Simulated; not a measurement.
**SiH2O (triplet): PBE, r2SCAN, PBE0, B3LYP, wB97M-V, B2PLYP over vertical spin and charge gaps, cc-pVTZ**

Aim: run SiH2O (triplet) with these functionals over vertical spin and charge gaps, and hold them against the top wave-function level at the same points.

Program: an electronic-structure code, Gaussian basis. Level of theory: cc-pVTZ, all electrons in the functionals, frozen cores in the correlation of double hybrids and RPA. These are calculated values, not measurements.

Plan: PBE, r2SCAN, PBE0, B3LYP, wB97M-V, B2PLYP, at charge 0, triplet; charge 0, singlet; charge 0, quintet; charge 1, doublet; charge 1, quartet.

10 further runs of the same task are left out: 4 for a known fault of the program, 6 set aside as unsound or not needed.

## (1) What is computed

The geometry is a PBE0/def2-TZVP stationary point (not a proven minimum).

4 atoms, charge 0, spin multiplicity 3.

Atoms are counted from 1 here; the program's logs count them from 0.

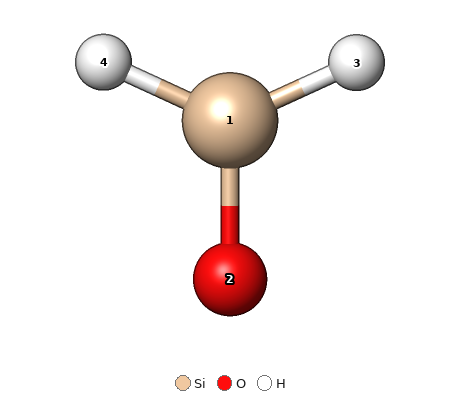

The structure; silicon light orange, oxygen red, hydrogen white; atoms are numbered from 1 in the order of the file.

No dispersion term is added; wB97M-V holds VV10 nonlocal correlation. B3LYP takes the VWN-RPA correlation.

The geometry shown and the zero of energy belong to the point charge 0, triplet. The yardstick, UCCSDT(Q), and other wave-function levels (R restricted, U unrestricted, valence and pair active spaces) come from earlier runs.

## (2) PBE, charge 0, triplet

The input, in.yaml:

```yaml
crystal:
  periodic: [false, false, false]
  atoms:
    - {symbol: Si, position_ang: [0.000000, 0.000000, 0.554993]}
    - {symbol: O, position_ang: [0.000000, 0.000000, -1.121434]}
    - {symbol: H, position_ang: [0.000000, 1.331946, 1.168229]}
    - {symbol: H, position_ang: [0.000000, -1.331946, 1.168229]}
basis:
  gaussian: {orbitals: cc-pVTZ}
magnetization: {spin_polarized: true, initial_magnetization: 2}
hamiltonian: {xc: {name: PBE}}
output: {orbitals: {seedname: orbitals}}
```

Command:

```sh
$ dft run in.yaml --threads 2 --pin off --events-out ev --progress --plain --max-ram 16896MiB --backend cuda --devices 0, --max-vram 18GiB
```

Log, shortened:

```text
Functional definition: PBE
  name "PBE"
  cite "Perdew, Burke & Ernzerhof, Phys. Rev. Lett. 77, 3865 (1996) doi:10.1103/PhysRevLett.77.3865"
  parent pbe
[...]
562 factors; their error is unknown
[...]
mean field -9948.34679383 eV, -365.5950014416 hartree, gradient 1.4e-5 eV, S^2 2.005561; 4 other end points of the search recorded, 0 dependent functions left out
reference -9948.34682772 eV, -365.5950026870 hartree; 13, 11 occupied and 79, 81 virtual orbitals, 562 factors
Total energy: -9948.34682772 eV, -365.5950026870 hartree
```

Run time: 1.4 s. Hardware: 1 × H100 (card shared with other runs) with 2 threads of AMD EPYC 7R13, shared host; peak host memory 0.75 GiB.

From the report: ⟨S²⟩ of the determinant 2.006 (pure triplet: 2.00).

## (3) PBE, charge 0, singlet

Changes to in.yaml since step 2:

```diff
@@ -9,3 +9,3 @@
   gaussian: {orbitals: cc-pVTZ}
-magnetization: {spin_polarized: true, initial_magnetization: 2}
+magnetization: {spin_polarized: true, initial_magnetization: 0}
 hamiltonian: {xc: {name: PBE}}
```

Command:

```sh
$ dft run in.yaml --threads 1 --pin off --events-out ev --progress --plain --max-ram 2816MiB --backend cpu
```

Log, shortened:

```text
Functional definition: PBE
  name "PBE"
  cite "Perdew, Burke & Ernzerhof, Phys. Rev. Lett. 77, 3865 (1996) doi:10.1103/PhysRevLett.77.3865"
  parent pbe
[...]
562 factors; their error is unknown
[...]
mean field -9950.99794913 eV, -365.6924296020 hartree, gradient 5.9e-5 eV, S^2 0.000000; 0 other end points of the search recorded, 0 dependent functions left out
reference -9950.99797831 eV, -365.6924306742 hartree; 12, 12 occupied and 80, 80 virtual orbitals, 562 factors
Total energy: -9950.99797831 eV, -365.6924306742 hartree
```

Wall time 1.2 s (1 thread of AMD EPYC 7R13, shared host).

From the report: ⟨S²⟩ of the determinant 0.000 (pure singlet: 0.00).

From charge 0, triplet: -2.651 eV.

## (4) PBE, charge 0, quintet

Changes to in.yaml since step 3:

```diff
@@ -9,3 +9,3 @@
   gaussian: {orbitals: cc-pVTZ}
-magnetization: {spin_polarized: true, initial_magnetization: 0}
+magnetization: {spin_polarized: true, initial_magnetization: 4}
 hamiltonian: {xc: {name: PBE}}
```

Command:

```sh
$ dft run in.yaml --threads 2 --pin off --events-out ev --progress --plain --max-ram 16896MiB --backend cuda --devices 0, --max-vram 18GiB
```

Log, shortened:

```text
Functional definition: PBE
  name "PBE"
  cite "Perdew, Burke & Ernzerhof, Phys. Rev. Lett. 77, 3865 (1996) doi:10.1103/PhysRevLett.77.3865"
  parent pbe
[...]
562 factors; their error is unknown
[...]
mean field -9941.73145847 eV, -365.3518923513 hartree, gradient 1.5e-5 eV, S^2 6.008206; 11 other end points of the search recorded, 0 dependent functions left out
reference -9941.73149437 eV, -365.3518936706 hartree; 14, 10 occupied and 78, 82 virtual orbitals, 562 factors
Total energy: -9941.73149437 eV, -365.3518936706 hartree
```

Run time: 3 s. Hardware: 1 × H100 (card shared with other runs) with 2 threads of AMD EPYC 7R13, shared host; peak host memory 0.75 GiB.

From the report: ⟨S²⟩ of the determinant 6.008 (pure quintet: 6.00).

From charge 0, triplet: +6.615 eV.

## (5) PBE, charge 1, doublet

Changes to in.yaml since step 4:

```diff
@@ -9,3 +9,4 @@
   gaussian: {orbitals: cc-pVTZ}
-magnetization: {spin_polarized: true, initial_magnetization: 4}
+total_charge: 1
+magnetization: {spin_polarized: true, initial_magnetization: 1}
 hamiltonian: {xc: {name: PBE}}
```

Launched as before.

Log, shortened:

```text
Functional definition: PBE
  name "PBE"
  cite "Perdew, Burke & Ernzerhof, Phys. Rev. Lett. 77, 3865 (1996) doi:10.1103/PhysRevLett.77.3865"
  parent pbe
[...]
562 factors; their error is unknown
[...]
mean field -9941.00895622 eV, -365.3253408831 hartree, gradient 2.5e-5 eV, S^2 0.755998; 4 other end points of the search recorded, 0 dependent functions left out
reference -9941.00898547 eV, -365.3253419581 hartree; 12, 11 occupied and 80, 81 virtual orbitals, 562 factors
Total energy: -9941.00898547 eV, -365.3253419581 hartree
```

It took 2.5 s on 1 × H100 (card shared with other runs) with 2 threads of AMD EPYC 7R13, shared host; peak host memory 0.75 GiB.

From the report: ⟨S²⟩ of the determinant 0.756 (pure doublet: 0.75).

From charge 0, triplet: +7.338 eV.

## (6) PBE, charge 1, quartet

Changes to in.yaml since step 5:

```diff
@@ -10,3 +10,3 @@
 total_charge: 1
-magnetization: {spin_polarized: true, initial_magnetization: 1}
+magnetization: {spin_polarized: true, initial_magnetization: 3}
 hamiltonian: {xc: {name: PBE}}
```

Same command.

Log, shortened:

```text
Functional definition: PBE
  name "PBE"
  cite "Perdew, Burke & Ernzerhof, Phys. Rev. Lett. 77, 3865 (1996) doi:10.1103/PhysRevLett.77.3865"
  parent pbe
[...]
562 factors; their error is unknown
[...]
mean field -9936.28501348 eV, -365.1517391897 hartree, gradient 1.7e-5 eV, S^2 3.756233; 8 other end points of the search recorded, 0 dependent functions left out
reference -9936.28504573 eV, -365.1517403748 hartree; 13, 10 occupied and 79, 82 virtual orbitals, 562 factors
Total energy: -9936.28504573 eV, -365.1517403748 hartree
```

Run time: 7 s. Hardware: 1 × H100 (card shared with other runs) with 2 threads of AMD EPYC 7R13, shared host; peak host memory 0.75 GiB.

From the report: ⟨S²⟩ of the determinant 3.756 (pure quartet: 3.75).

From charge 0, triplet: +12.062 eV.

## (7) r2SCAN, charge 0, triplet

Changes to in.yaml since step 6:

```diff
@@ -9,5 +9,3 @@
   gaussian: {orbitals: cc-pVTZ}
-total_charge: 1
-magnetization: {spin_polarized: true, initial_magnetization: 3}
-hamiltonian: {xc: {name: PBE}}
-output: {orbitals: {seedname: orbitals}}
+magnetization: {spin_polarized: true, initial_magnetization: 2}
+hamiltonian: {xc: {name: r2SCAN}}
```

The command is unchanged.

Log, shortened:

```text
Functional definition: r2SCAN
  name "r2SCAN"
  cite "Furness, Kaplan, Ning, Perdew & Sun, J. Phys. Chem. Lett. 11, 8208 (2020) doi:10.1021/acs.jpclett.0c02405"
  cite "Furness, Kaplan, Ning, Perdew & Sun, J. Phys. Chem. Lett. 11, 9248 (2020) doi:10.1021/acs.jpclett.0c03077"
  parent r2scan
[...]
562 factors; their error is unknown
[...]
mean field -9953.05578642 eV, -365.7680537273 hartree, gradient 2.0e-5 eV, S^2 2.012698; 1 other end points of the search recorded, 0 dependent functions left out
reference -9953.05579750 eV, -365.7680541347 hartree; 13, 11 occupied and 79, 81 virtual orbitals, 562 factors
Total energy: -9953.05579750 eV, -365.7680541347 hartree
```

Wall time 1.4 s (1 × H100 (card shared with other runs) with 2 threads of AMD EPYC 7R13, shared host); peak host memory 0.77 GiB.

From the report: ⟨S²⟩ of the determinant 2.013 (pure triplet: 2.00).

## (8) r2SCAN, charge 0, singlet

Changes to in.yaml since step 7:

```diff
@@ -9,3 +9,4 @@
   gaussian: {orbitals: cc-pVTZ}
-magnetization: {spin_polarized: true, initial_magnetization: 2}
+magnetization: {spin_polarized: true, initial_magnetization: 0}
 hamiltonian: {xc: {name: r2SCAN}}
+output: {forces: true}
```

Command:

```sh
$ dft run in.yaml --threads 1 --pin off --events-out ev --progress --plain --max-ram 2816MiB --backend cpu
```

Log, shortened:

```text
Functional definition: r2SCAN
  name "r2SCAN"
  cite "Furness, Kaplan, Ning, Perdew & Sun, J. Phys. Chem. Lett. 11, 8208 (2020) doi:10.1021/acs.jpclett.0c02405"
  cite "Furness, Kaplan, Ning, Perdew & Sun, J. Phys. Chem. Lett. 11, 9248 (2020) doi:10.1021/acs.jpclett.0c03077"
  parent r2scan
[...]
562 factors; their error is unknown
[...]
Total energy: -9955.39241104 eV, -365.8539230985 hartree
Atom 0 at     0.000000     0.000000     0.554993 Å, force    -0.000000     0.000000    -6.720499 eV/Å
Atom 1 at     0.000000     0.000000    -1.121434 Å, force     0.000000    -0.000000     5.211830 eV/Å
Atom 2 at     0.000000     1.331946     1.168229 Å, force    -0.000000    -0.015053     0.754335 eV/Å
Atom 3 at     0.000000    -1.331946     1.168229 Å, force    -0.000000     0.015053     0.754335 eV/Å
Dipole moment:    -0.000000     0.000000     0.888366 e Å
```

Wall time 3 s (1 thread of AMD EPYC 7R13, shared host).

From the report: ⟨S²⟩ of the determinant 0.000 (pure singlet: 0.00).

From charge 0, triplet: -2.337 eV.

## (9) r2SCAN, charge 0, quintet

Changes to in.yaml since step 8:

```diff
@@ -9,3 +9,3 @@
   gaussian: {orbitals: cc-pVTZ}
-magnetization: {spin_polarized: true, initial_magnetization: 0}
+magnetization: {spin_polarized: true, initial_magnetization: 4}
 hamiltonian: {xc: {name: r2SCAN}}
```

Command:

```sh
$ dft run in.yaml --threads 2 --pin off --events-out ev --progress --plain --max-ram 16896MiB --backend cuda --devices 0, --max-vram 18GiB
```

Log:

```text
Functional definition: r2SCAN
  name "r2SCAN"
  cite "Furness, Kaplan, Ning, Perdew & Sun, J. Phys. Chem. Lett. 11, 8208 (2020) doi:10.1021/acs.jpclett.0c02405"
  cite "Furness, Kaplan, Ning, Perdew & Sun, J. Phys. Chem. Lett. 11, 9248 (2020) doi:10.1021/acs.jpclett.0c03077"
  parent r2scan
  parameter k0 = 0.174
  parameter k1 = 0.065
  parameter a1 = 4.9479
  exchange = r2scan_x(k0 = k0, k1 = k1, a1 = a1)
  correlation = r2scan_c
562 factors; their error is unknown
mean field evaluation 1: about -9944.9283 eV, gradient 1.3e1 eV
mean field evaluation 2: about -9924.2967 eV, gradient 5.6e1 eV
mean field evaluation 4: about -9946.4208 eV, gradient 1.5e0 eV
mean field evaluation 8: about -9946.4456 eV, gradient 1.5e-1 eV
mean field evaluation 16: about -9946.4221 eV, gradient 2.3e-4 eV
mean field evaluation 32: about -9946.4221 eV, gradient 5.1e-6 eV
mean field -9946.42211615 eV, -365.5242708415 hartree, gradient 1.7e-5 eV, S^2 6.021242; 6 other end points of the search recorded, 0 dependent functions left out
the calculation of the forces begins
reference -9946.42212802 eV, -365.5242712778 hartree; 14, 10 occupied and 78, 82 virtual orbitals, 562 factors
Total energy: -9946.42212802 eV, -365.5242712778 hartree
Atom 0 at     0.000000     0.000000     0.554993 Å, force    -0.000000     0.000000     0.946980 eV/Å
Atom 1 at     0.000000     0.000000    -1.121434 Å, force     0.000000     0.000000    -4.741944 eV/Å
Atom 2 at     0.000000     1.331946     1.168229 Å, force     0.000000     2.845481     1.897482 eV/Å
Atom 3 at     0.000000    -1.331946     1.168229 Å, force     0.000000    -2.845481     1.897482 eV/Å
Dipole moment:    -0.000000     0.000000    -0.049785 e Å
```

Run time: 1.9 s. Hardware: 1 × H100 (card shared with other runs) with 2 threads of AMD EPYC 7R13, shared host; peak host memory 0.77 GiB.

From the report: ⟨S²⟩ of the determinant 6.021 (pure quintet: 6.00).

From charge 0, triplet: +6.634 eV.

## (10) r2SCAN, charge 1, doublet

Changes to in.yaml since step 9:

```diff
@@ -9,3 +9,4 @@
   gaussian: {orbitals: cc-pVTZ}
-magnetization: {spin_polarized: true, initial_magnetization: 4}
+total_charge: 1
+magnetization: {spin_polarized: true, initial_magnetization: 1}
 hamiltonian: {xc: {name: r2SCAN}}
```

Same command.

Log:

```text
Functional definition: r2SCAN
  name "r2SCAN"
  cite "Furness, Kaplan, Ning, Perdew & Sun, J. Phys. Chem. Lett. 11, 8208 (2020) doi:10.1021/acs.jpclett.0c02405"
  cite "Furness, Kaplan, Ning, Perdew & Sun, J. Phys. Chem. Lett. 11, 9248 (2020) doi:10.1021/acs.jpclett.0c03077"
  parent r2scan
  parameter k0 = 0.174
  parameter k1 = 0.065
  parameter a1 = 4.9479
  exchange = r2scan_x(k0 = k0, k1 = k1, a1 = a1)
  correlation = r2scan_c
562 factors; their error is unknown
mean field evaluation 1: about -9914.9465 eV, gradient 8.4e1 eV
mean field evaluation 2: about -9663.8237 eV, gradient 1.5e2 eV
mean field evaluation 4: about -9935.6138 eV, gradient 4.4e1 eV
mean field evaluation 8: about -9945.6135 eV, gradient 1.2e-1 eV
mean field evaluation 16: about -9945.5869 eV, gradient 2.3e-3 eV
mean field -9945.58689699 eV, -365.4935771036 hartree, gradient 3.9e-5 eV, S^2 0.759420; 1 other end points of the search recorded, 0 dependent functions left out
the calculation of the forces begins
reference -9945.58690721 eV, -365.4935774791 hartree; 12, 11 occupied and 80, 81 virtual orbitals, 562 factors
Total energy: -9945.58690721 eV, -365.4935774791 hartree
Atom 0 at     0.000000     0.000000     0.554993 Å, force    -0.000000     0.000000    -2.084923 eV/Å
Atom 1 at     0.000000     0.000000    -1.121434 Å, force     0.000000    -0.000000     1.940774 eV/Å
Atom 2 at     0.000000     1.331946     1.168229 Å, force     0.000000     0.161530     0.072075 eV/Å
Atom 3 at     0.000000    -1.331946     1.168229 Å, force     0.000000    -0.161530     0.072075 eV/Å
Dipole moment:    -0.000000     0.000000     0.759601 e Å
```

Wall time 2.3 s (1 × H100 (card shared with other runs) with 2 threads of AMD EPYC 7R13, shared host); peak host memory 0.77 GiB.

From the report: ⟨S²⟩ of the determinant 0.759 (pure doublet: 0.75).

From charge 0, triplet: +7.469 eV.

## (11) r2SCAN, charge 1, quartet

Changes to in.yaml since step 10:

```diff
@@ -10,4 +10,3 @@
 total_charge: 1
-magnetization: {spin_polarized: true, initial_magnetization: 1}
+magnetization: {spin_polarized: true, initial_magnetization: 3}
 hamiltonian: {xc: {name: r2SCAN}}
-output: {forces: true}
```

The command is unchanged.

Log, shortened:

```text
Functional definition: r2SCAN
  name "r2SCAN"
  cite "Furness, Kaplan, Ning, Perdew & Sun, J. Phys. Chem. Lett. 11, 8208 (2020) doi:10.1021/acs.jpclett.0c02405"
  cite "Furness, Kaplan, Ning, Perdew & Sun, J. Phys. Chem. Lett. 11, 9248 (2020) doi:10.1021/acs.jpclett.0c03077"
  parent r2scan
[...]
562 factors; their error is unknown
[...]
mean field -9940.89715243 eV, -365.3212321699 hartree, gradient 4.7e-5 eV, S^2 3.764754; 4 other end points of the search recorded, 0 dependent functions left out
reference -9940.89716373 eV, -365.3212325851 hartree; 13, 10 occupied and 79, 82 virtual orbitals, 562 factors
Total energy: -9940.89716373 eV, -365.3212325851 hartree
```

It took 4.9 s on 1 × H100 (card shared with other runs) with 2 threads of AMD EPYC 7R13, shared host; peak host memory 0.77 GiB.

From the report: ⟨S²⟩ of the determinant 3.765 (pure quartet: 3.75).

From charge 0, triplet: +12.159 eV.

## (12) PBE0, charge 0, triplet

Changes to in.yaml since step 11:

```diff
@@ -9,4 +9,4 @@
   gaussian: {orbitals: cc-pVTZ}
-total_charge: 1
-magnetization: {spin_polarized: true, initial_magnetization: 3}
-hamiltonian: {xc: {name: r2SCAN}}
+magnetization: {spin_polarized: true, initial_magnetization: 2}
+hamiltonian: {xc: {name: PBE0}}
+output: {orbitals: {seedname: orbitals}}
```

Same command.

Log, shortened:

```text
Functional definition: PBE0
  name "PBE0"
  cite "Adamo & Barone, J. Chem. Phys. 110, 6158 (1999) doi:10.1063/1.478522"
  cite "Perdew, Burke & Ernzerhof, Phys. Rev. Lett. 77, 3865 (1996) doi:10.1103/PhysRevLett.77.3865"
  parent pbe
[...]
571 factors; their error is unknown
[...]
mean field -9949.09464136 eV, -365.6224843313 hartree, gradient 5.1e-6 eV, S^2 2.008653; 1 other end points of the search recorded, 0 dependent functions left out
reference -9949.09466691 eV, -365.6224852705 hartree; 13, 11 occupied and 79, 81 virtual orbitals, 571 factors
Total energy: -9949.09466691 eV, -365.6224852705 hartree
```

Run time: 1.3 s. Hardware: 1 × H100 (card shared with other runs) with 2 threads of AMD EPYC 7R13, shared host; peak host memory 0.77 GiB.

From the report: ⟨S²⟩ of the determinant 2.009 (pure triplet: 2.00).

## (13) PBE0, charge 0, singlet

Changes to in.yaml since step 12:

```diff
@@ -9,4 +9,4 @@
   gaussian: {orbitals: cc-pVTZ}
-magnetization: {spin_polarized: true, initial_magnetization: 2}
+magnetization: {spin_polarized: true, initial_magnetization: 0}
 hamiltonian: {xc: {name: PBE0}}
-output: {orbitals: {seedname: orbitals}}
+output: {forces: true, orbitals: {seedname: orbitals}}
```

Command:

```sh
$ dft run in.yaml --threads 1 --pin off --events-out ev --progress --plain --max-ram 2816MiB --backend cpu
```

Log, shortened:

```text
Functional definition: PBE0
  name "PBE0"
  cite "Adamo & Barone, J. Chem. Phys. 110, 6158 (1999) doi:10.1063/1.478522"
  cite "Perdew, Burke & Ernzerhof, Phys. Rev. Lett. 77, 3865 (1996) doi:10.1103/PhysRevLett.77.3865"
  parent pbe
[...]
571 factors; their error is unknown
[...]
mean field -9951.41291438 eV, -365.7076792937 hartree, gradient 1.0e-5 eV, S^2 0.000000; 1 other end points of the search recorded, 0 dependent functions left out
[...]
Total energy: -9951.41293651 eV, -365.7076801068 hartree
Atom 0 at     0.000000     0.000000     0.554993 Å, force     0.000000     0.000000    -7.031391 eV/Å
Atom 1 at     0.000000     0.000000    -1.121434 Å, force     0.000000     0.000000     5.546079 eV/Å
Atom 2 at     0.000000     1.331946     1.168229 Å, force    -0.000000    -0.014561     0.742656 eV/Å
Atom 3 at     0.000000    -1.331946     1.168229 Å, force    -0.000000     0.014561     0.742656 eV/Å
Dipole moment:    -0.000000     0.000000     0.926105 e Å
```

Wall time 2 s (1 thread of AMD EPYC 7R13, shared host).

From the report: ⟨S²⟩ of the determinant 0.000 (pure singlet: 0.00).

From charge 0, triplet: -2.318 eV.

## (14) PBE0, charge 0, quintet

Changes to in.yaml since step 13:

```diff
@@ -9,3 +9,3 @@
   gaussian: {orbitals: cc-pVTZ}
-magnetization: {spin_polarized: true, initial_magnetization: 0}
+magnetization: {spin_polarized: true, initial_magnetization: 4}
 hamiltonian: {xc: {name: PBE0}}
```

Command:

```sh
$ dft run in.yaml --threads 2 --pin off --events-out ev --progress --plain --max-ram 16896MiB --backend cuda --devices 0, --max-vram 18GiB
```

Log, shortened:

```text
Functional definition: PBE0
  name "PBE0"
  cite "Adamo & Barone, J. Chem. Phys. 110, 6158 (1999) doi:10.1063/1.478522"
  cite "Perdew, Burke & Ernzerhof, Phys. Rev. Lett. 77, 3865 (1996) doi:10.1103/PhysRevLett.77.3865"
  parent pbe
[...]
571 factors; their error is unknown
[...]
mean field -9942.32173441 eV, -365.3735845918 hartree, gradient 3.1e-5 eV, S^2 6.018016; 4 other end points of the search recorded, 0 dependent functions left out
[...]
Total energy: -9942.32176086 eV, -365.3735855637 hartree
Atom 0 at     0.000000     0.000000     0.554993 Å, force    -0.000000     0.000000     1.503532 eV/Å
Atom 1 at     0.000000     0.000000    -1.121434 Å, force     0.000000    -0.000000    -5.224472 eV/Å
Atom 2 at     0.000000     1.331946     1.168229 Å, force     0.000000     2.395879     1.860470 eV/Å
Atom 3 at     0.000000    -1.331946     1.168229 Å, force     0.000000    -2.395879     1.860470 eV/Å
Dipole moment:    -0.000000     0.000000    -0.076643 e Å
```

Wall time 1.5 s (1 × H100 (card shared with other runs) with 2 threads of AMD EPYC 7R13, shared host); peak host memory 0.78 GiB.

From the report: ⟨S²⟩ of the determinant 6.018 (pure quintet: 6.00).

From charge 0, triplet: +6.773 eV.

## (15) PBE0, charge 1, doublet

Changes to in.yaml since step 14:

```diff
@@ -9,3 +9,4 @@
   gaussian: {orbitals: cc-pVTZ}
-magnetization: {spin_polarized: true, initial_magnetization: 4}
+total_charge: 1
+magnetization: {spin_polarized: true, initial_magnetization: 1}
 hamiltonian: {xc: {name: PBE0}}
```

The command is unchanged.

Log, shortened:

```text
Functional definition: PBE0
  name "PBE0"
  cite "Adamo & Barone, J. Chem. Phys. 110, 6158 (1999) doi:10.1063/1.478522"
  cite "Perdew, Burke & Ernzerhof, Phys. Rev. Lett. 77, 3865 (1996) doi:10.1103/PhysRevLett.77.3865"
  parent pbe
[...]
571 factors; their error is unknown
[...]
mean field -9941.70032373 eV, -365.3507481705 hartree, gradient 3.4e-5 eV, S^2 0.756920; 1 other end points of the search recorded, 0 dependent functions left out
[...]
Total energy: -9941.70034559 eV, -365.3507489738 hartree
Atom 0 at     0.000000     0.000000     0.554993 Å, force     0.000000     0.000000    -2.092259 eV/Å
Atom 1 at     0.000000     0.000000    -1.121434 Å, force     0.000000     0.000000     1.951037 eV/Å
Atom 2 at     0.000000     1.331946     1.168229 Å, force    -0.000000     0.168246     0.070611 eV/Å
Atom 3 at     0.000000    -1.331946     1.168229 Å, force    -0.000000    -0.168246     0.070611 eV/Å
Dipole moment:    -0.000000     0.000000     0.771137 e Å
```

Run time: 2.7 s. Hardware: 1 × H100 (card shared with other runs) with 2 threads of AMD EPYC 7R13, shared host; peak host memory 0.78 GiB.

From the report: ⟨S²⟩ of the determinant 0.757 (pure doublet: 0.75).

From charge 0, triplet: +7.394 eV.

[end of part 1 of 3]
